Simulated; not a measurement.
**C$_{2}$H$_{4}$OSi: single-point calculation**

System: C$_{2}$H$_{4}$OSi.
Method: RKS B3LYP-D4/def2-TZVPP.

The geometry comes from this level: PBE0-D4/def2-TZVP.

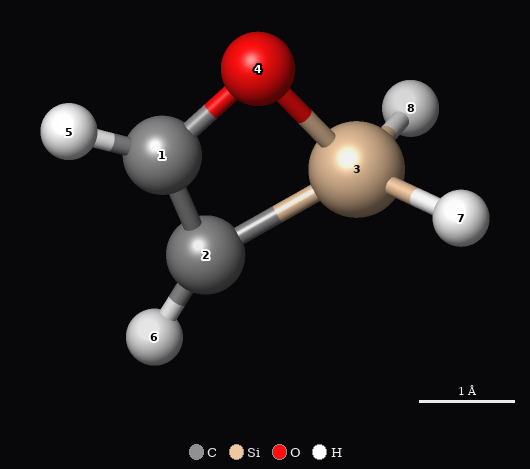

The input geometry (ball-and-stick view, seen at a tilt; atoms are numbered from 1 in the order of the input).

The input
```yaml
crystal:
  periodic: [false, false, false]
  atoms:
    - {symbol: C, position_ang: [-0.844142, 0.708899, -0.739723]}
    - {symbol: C, position_ang: [-0.287784, 0.775039, 0.481652]}
    - {symbol: Si, position_ang: [0.255351, -0.927750, 0.092400]}
    - {symbol: O, position_ang: [-0.604059, -0.513576, -1.332179]}
    - {symbol: H, position_ang: [-1.426837, 1.419962, -1.320595]}
    - {symbol: H, position_ang: [-0.300208, 1.589656, 1.184650]}
    - {symbol: H, position_ang: [1.684262, -1.210786, -0.185204]}
    - {symbol: H, position_ang: [-0.355164, -2.084491, 0.791097]}
basis:
  gaussian: {orbitals: def2-TZVPP}
hamiltonian: {xc: {name: B3LYP}, dispersion: d4}
```

Machine: 2 threads of Arm Neoverse N1, 40 GiB of memory available, shared host.

Launch command:
```bash
dft run in.yaml --threads 2 --pin off --events-out ev --progress --plain --max-ram 4352MiB
```

What the program printed
```
Functional definition: B3LYP
  name "B3LYP"
  cite "Stephens, Devlin, Chabalowski & Frisch, J. Phys. Chem. 98, 11623 (1994) doi:10.1021/j100096a001"
  cite "Becke, Phys. Rev. A 38, 3098 (1988) doi:10.1103/PhysRevA.38.3098"
  cite "Lee, Yang & Parr, Phys. Rev. B 37, 785 (1988) doi:10.1103/PhysRevB.37.785"
  cite "Vosko, Wilk & Nusair, Can. J. Phys. 58, 1200 (1980) doi:10.1139/p80-159"
  parameter a0 = 0.2
  parameter ax = 0.72
  parameter ac = 0.81
  exchange = (1 - a0 - ax)*slater_x + ax*b88_x + a0*exact_x
  correlation = (1 - ac)*vwn_rpa_c + ac*lyp_c
1038 factors; their error is unknown
mean field evaluation 1: about -12058.0458 eV, gradient 6.1e1 eV
mean field evaluation 2: about -12049.5195 eV, gradient 8.6e1 eV
mean field evaluation 4: about -12065.5376 eV, gradient 9.3e0 eV
mean field evaluation 8: about -12065.7257 eV, gradient 3.8e-1 eV
mean field -12065.72588592 eV, -443.4072478648 hartree, gradient 8.2e-5 eV, S^2 0.000000; 0 other end points of the search recorded, 0 dependent functions left out
reference -12065.72613051 eV, -443.4072568534 hartree; 19, 19 occupied and 172, 172 virtual orbitals, 1038 factors
Total energy: -12065.97111375 eV, -443.4162598212 hartree
```

Key numbers

| quantity | value |
| --- | --- |
| outcome | converged |
| total energy | −12065.9711 eV |
| mean-field energy | −12065.7261 eV |
| dispersion energy | −0.2450 eV |
| SCF solution under orbital rotations | stable |
| wall time | 4.6 s (CPU time 8.8 s) |
| peak memory | 0.4 GiB |
